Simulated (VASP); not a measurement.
**Se: geometry relaxation (part 1 of 2)**

- system: Se (Im-3m, 1 atom in the cell)
- method: Kohn-Sham DFT of a periodic cell, PBEsol, VASP PAW PBE potentials, recommended, no spin polarisation (VASP 6.6.1)

The structure derives from a Materials Project entry.

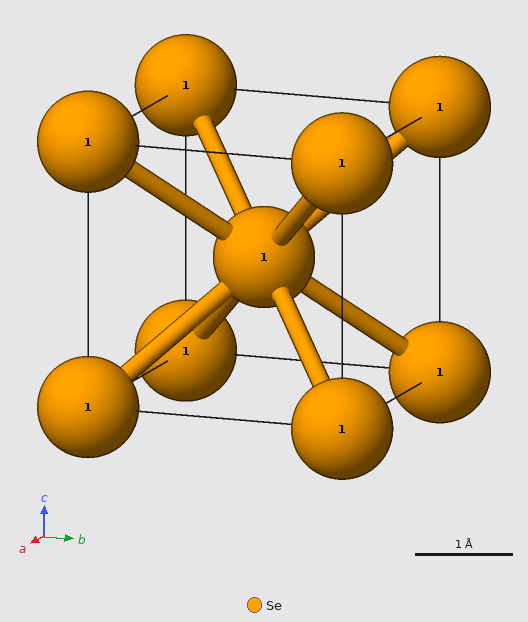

*The structure as given in the input (ball-and-stick view of the cell 2 times as large as that of the calculation, set on its symmetry axes, seen slightly off an axis; atoms are numbered from 1 in the order of the input).*

Near neighbours in the crystal (not all of them lie inside the picture): Se has 8 Se at 2.45 Å.

Summary:

| quantity | value |
| --- | --- |
| outcome | converged |
| space group (tolerance 0.01 Å) | Im-3m (229) |
| electrons treated | 6 |
| free energy | −1.1084 eV |
| Fermi energy | 14.784 eV |
| gap on the k-point mesh | none (metallic) |
| pressure | 148.00 GPa |
| final volume | 11.34 Å³ |
| largest force (length of the vector) at the end | under 0.001 eV/Å |
| final cell | a = 2.451 Å, b = 2.451 Å, c = 2.451 Å, α = 109.47°, β = 109.47°, γ = 109.47° |
| hardware | 1 thread of AMD EPYC (Zen 3), 64 GiB of memory available, shared host |
| wall time | 27 s |
| peak memory | 0.12 GiB |

Remarks:

The cell was relaxed to the target pressure of the input; what is minimised is then the enthalpy E + pV.

INCAR:
```
  PREC = Accurate
  ENCUT = 600
  EDIFF = 1E-6
  ISMEAR = 0
  SIGMA = 0.1
  LREAL = F
  LASPH = T
  NELM = 100
  ALGO = Fast
  ISIF = 3
  LWAVE = F
  LCHARG = F
  GGA = PS
  IBRION = 2
  NSW = 100
  EDIFFG = -0.002
  PSTRESS = 1480.0
```

KPOINTS:
```
regular mesh
0
Gamma
  20 20 20
```

POSCAR:
```
Se
1.0
   -1.4142955658      1.4142955658      1.4142955658
    1.4142955658     -1.4142955658      1.4142955658
    1.4142955658      1.4142955658     -1.4142955658
Se
1
Direct
    0.0000000000      0.0000000000      0.0000000000
```

Command:
```bash
cat potpaw_PBE.64/Se/POTCAR > POTCAR
mpirun -np 1 vasp_std > vasp.out
```

OSZICAR:
```
N       E                     dE             d eps       ncg     rms          rms(c)
DAV:   1     0.122694859831E+02    0.12269E+02   -0.38090E+03  3661   0.895E+02
DAV:   2    -0.101119139133E+01   -0.13281E+02   -0.12684E+02  5096   0.933E+01
DAV:   3    -0.111617997087E+01   -0.10499E+00   -0.10471E+00  4179   0.931E+00
DAV:   4    -0.111621905801E+01   -0.39087E-04   -0.39085E-04  5698   0.189E-01
DAV:   5    -0.111621906158E+01   -0.35638E-08   -0.39756E-08  4284   0.108E-03    0.105E+01
RMM:   6    -0.109727875286E+01    0.18940E-01   -0.18166E-03  3584   0.393E-01    0.632E+00
RMM:   7    -0.108722969399E+01    0.10049E-01   -0.36113E-03  3584   0.599E-01    0.603E-02
RMM:   8    -0.108718930243E+01    0.40392E-04   -0.11219E-04  3584   0.116E-01    0.205E-02
RMM:   9    -0.108718683582E+01    0.24666E-05   -0.56280E-06  3573   0.245E-02    0.629E-03
RMM:  10    -0.108718673904E+01    0.96778E-07   -0.15646E-07  2540   0.455E-03
   1 F= 0.93655897E+01 E0= 0.93667791E+01  d E =0.936559E+01
       N       E                     dE             d eps       ncg     rms          rms(c)
DAV:   1    -0.121872018238E+01   -0.13153E+00   -0.51379E-02  3878   0.161E+00    0.339E-01
RMM:   2    -0.121768483745E+01    0.10353E-02   -0.57592E-04  3584   0.258E-01    0.204E-01
RMM:   3    -0.121724404853E+01    0.44079E-03   -0.66315E-04  3584   0.210E-01    0.353E-02
RMM:   4    -0.121724617404E+01   -0.21255E-05   -0.12783E-05  3584   0.420E-02    0.126E-02
RMM:   5    -0.121724645124E+01   -0.27719E-06   -0.73772E-07  2552   0.921E-03
   2 F= 0.93678893E+01 E0= 0.93691459E+01  d E =0.229960E-02
       N       E                     dE             d eps       ncg     rms          rms(c)
DAV:   1    -0.110945072958E+01    0.10780E+00   -0.36557E-02  3850   0.137E+00    0.290E-01
RMM:   2    -0.110872762103E+01    0.72311E-03   -0.40151E-04  3584   0.216E-01    0.172E-01
RMM:   3    -0.110842431059E+01    0.30331E-03   -0.46605E-04  3584   0.176E-01    0.285E-02
RMM:   4    -0.110842599703E+01   -0.16864E-05   -0.89096E-06  3584   0.352E-02    0.103E-02
RMM:   5    -0.110842617053E+01   -0.17350E-06   -0.49358E-07  2468   0.752E-03
   3 F= 0.93655030E+01 E0= 0.93667017E+01  d E =-.867722E-04
```

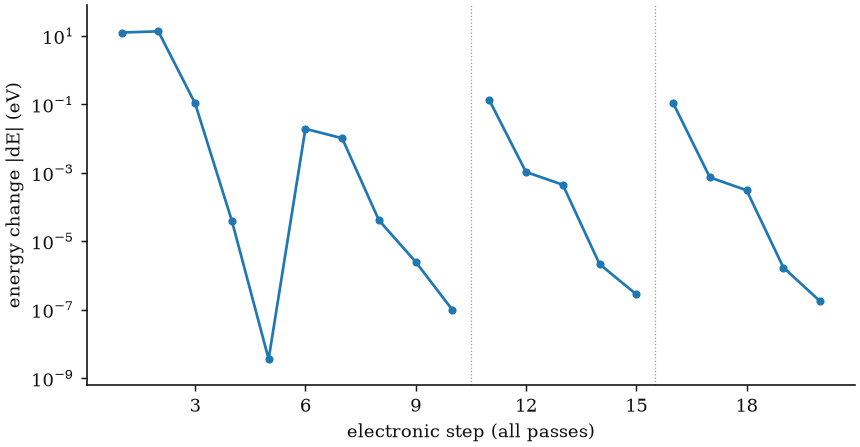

*Convergence of the self-consistent field: energy change |dE| against the electronic step. Each stretch between dotted lines is the SCF of one geometry step of a relaxation.*

The 3 ionic steps take 5 to 10 electronic steps each. The density is held fixed in the first few steps, and dE rises again when its update begins.

Parts of OUTCAR:
```
PREC = Accurate
   ENCUT = 600
   EDIFF = 1E-6
   ISMEAR = 0
   LREAL = F
   LASPH = T
   NELM = 100
   ISIF = 3
   GGA = PS
   IBRION = 2
   NSW = 100
   EDIFFG = -0.002
   PSTRESS = 1480.0

 ion  position               nearest neighbor table
   1  0.000  0.000  0.000-

  LATTYP: Found a body centered cubic cell.
 ALAT       =     2.8285911316

  Lattice vectors:

 A1 = (  -1.4142955658,   1.4142955658,   1.4142955658)
 A2 = (   1.4142955658,  -1.4142955658,   1.4142955658)
 A3 = (   1.4142955658,   1.4142955658,  -1.4142955658)

Analysis of symmetry for initial positions (statically):
=====================================================================
 Subroutine PRICEL returns:
 Original cell was already a primitive cell.

 Routine SETGRP: Setting up the symmetry group for a
 body centered cubic supercell.

 Subroutine GETGRP returns: Found 48 space group operations
 (whereof 48 operations were pure point group operations)
 out of a pool of 48 trial point group operations.

The static configuration has the point symmetry O_h .

Analysis of symmetry for dynamics (positions and initial velocities):
=====================================================================
 Subroutine PRICEL returns:
 Original cell was already a primitive cell.

 Routine SETGRP: Setting up the symmetry group for a
 body centered cubic supercell.

 Subroutine GETGRP returns: Found 48 space group operations
 (whereof 48 operations were pure point group operations)
 out of a pool of 48 trial point group operations.

The dynamic configuration has the point symmetry O_h .

 Subroutine INISYM returns: Found 48 space group operations
 (whereof 48 operations are pure point group operations),
 and found     1 'primitive' translations

----------------------------------------------------------------------------------------

                                     Primitive cell

  volume of cell :      11.3157

  direct lattice vectors                    reciprocal lattice vectors
    -1.414295566  1.414295566  1.414295566     0.000000000  0.353532891  0.353532891
     1.414295566 -1.414295566  1.414295566     0.353532891  0.000000000  0.353532891
     1.414295566  1.414295566 -1.414295566     0.353532891  0.353532891  0.000000000

  length of vectors
     2.449631777  2.449631777  2.449631777     0.499971009  0.499971009  0.499971009

  position of ions in fractional coordinates (direct lattice)
     0.000000000  0.000000000  0.000000000

  ion indices of the primitive-cell ions
   primitive index   ion index
                 1           1

----------------------------------------------------------------------------------------

 KPOINTS: regular mesh

Automatic generation of k-mesh.
 Grid dimensions read from file:
 generate k-points for:   20   20   20

 Generating k-lattice:

  Cartesian coordinates                     Fractional coordinates (reciprocal lattice)
     0.000000000  0.017676645  0.017676645     0.050000000  0.000000000  0.000000000
     0.017676645  0.000000000  0.017676645     0.000000000  0.050000000  0.000000000
     0.017676645  0.017676645  0.000000000     0.000000000  0.000000000  0.050000000

  Length of vectors
     0.024998550  0.024998550  0.024998550

  Shift w.r.t. Gamma in fractional coordinates (k-lattice)
     0.000000000  0.000000000  0.000000000

 Subroutine IBZKPT returns following result:
 ===========================================

 Found    256 irreducible k-points:

 Following reciprocal coordinates:
            Coordinates               Weight
  0.000000  0.000000  0.000000      1.000000
  0.050000  0.000000  0.000000     12.000000
  0.100000  0.000000  0.000000     12.000000
  0.150000  0.000000  0.000000     12.000000
  0.200000  0.000000  0.000000     12.000000
  0.250000  0.000000  0.000000     12.000000
  0.300000  0.000000  0.000000     12.000000
  0.350000  0.000000  0.000000     12.000000
  0.400000  0.000000  0.000000     12.000000
  0.450000  0.000000  0.000000     12.000000
  0.500000  0.000000  0.000000      6.000000
  0.050000  0.050000  0.000000     24.000000
  0.100000  0.050000 -0.000000     48.000000
  0.150000  0.050000  0.000000     48.000000
  0.200000  0.050000 -0.000000     48.000000
  0.250000  0.050000  0.000000     48.000000
  0.300000  0.050000 -0.000000     48.000000
  0.350000  0.050000  0.000000     48.000000
  0.400000  0.050000  0.000000     48.000000
  0.450000  0.050000 -0.000000     48.000000
  0.100000  0.100000  0.000000     24.000000
  0.150000  0.100000  0.000000     48.000000
  0.200000  0.100000  0.000000     48.000000
  0.250000  0.100000  0.000000     48.000000
 [... further k-points ...]
   k-points           NKPTS =    256   k-points in BZ     NKDIM =    256   number of bands    NBANDS=      7
   number of dos      NEDOS =    301   number of ions     NIONS =      1
   total plane-waves  NPLWV =   8000
   dimension x,y,z NGX =    20 NGY =   20 NGZ =   20
   dimension x,y,z NGXF=    40 NGYF=   40 NGZF=   40
   ions per type =               1
   NGX,Y,Z   is equivalent  to a cutoff of  13.57, 13.57, 13.57 a.u.
   NGXF,Y,Z  is equivalent  to a cutoff of  27.15, 27.15, 27.15 a.u.
 SYSTEM =  unknown system
   PREC   = accura    normal or accurate (medium, high low for compatibility)
   ISTART =      0    job   : 0-new  1-cont  2-samecut
   ICHARG =      2    charge: 1-file 2-atom 10-const
   ISPIN  =      1    spin polarized calculation?
   LNONCOLLINEAR =      F non collinear calculations
   LSORBIT =      F    spin-orbit coupling
   LASPH  =      T    aspherical Exc in radial PAW
   ENCUT  =  600.0 eV  44.10 Ry    6.64 a.u.   4.89  4.89  4.89*2*pi/ulx,y,z
   NELM   =    100;   NELMIN=  2; NELMDL= -5     # of ELM steps
   EDIFF  = 0.1E-05   stopping-criterion for ELM
   LREAL  =      F    real-space projection
   EDIFFG = -.2E-02   stopping-criterion for IOM
   NSW    =    100    number of steps for IOM
   IBRION =      2    ionic relax: 0-MD 1-quasi-New 2-CG
   NFREE  =      1    steps in history (QN), initial steepest desc. (CG)
   ISIF   =      3    stress and relaxation
   ISYM   =      2    0-nonsym 1-usesym 2-fastsym
   POTIM  = 0.5000    time-step for ionic-motion
   TEBEG  =    0.0;   TEEND  =   0.0 temperature during run
   PSTRESS= 1480.0 pullay stress
   NELECT =       6.0000    total number of electrons
   NUPDOWN=      -1.0000    fix difference up-down
   EMIN   =  10.00;   EMAX   =-10.00  energy-range for DOS
   EFERMI =   0.00;   METHOD = LEGACY
   ISMEAR =     0;   SIGMA  =   0.10  broadening in eV -4-tet -1-fermi 0-gaus
   EFERMI_NEDOS =   21; number of points for ismear=-14 and -15
   IALGO  =     68    algorithm
   IMIX   =      4    mixing-type and parameters
     AMIX     =   0.40;   BMIX     =  1.00
     AMIX_MAG =   1.60;   BMIX_MAG =  1.00
  volume/ion in A,a.u.               =      11.32        76.36
  Fermi-wavevector in a.u.,A,eV,Ry     =   1.325048  2.503978 23.888473  1.755753
  Thomas-Fermi vector in A             =   2.454538
   LORBIT       =      0    0 simple, 1 ext, 2 COOP (PROOUT), +10 PAW based schemes
   GGA     = PS    functional components
   LHFCALC =     F    Hartree Fock is set to
   AEXX    =    0.0000 exact exchange contribution
   IVDW    =     0    specifies the selected vdW correction
   LEPSILON=     F    determine dielectric tensor
```
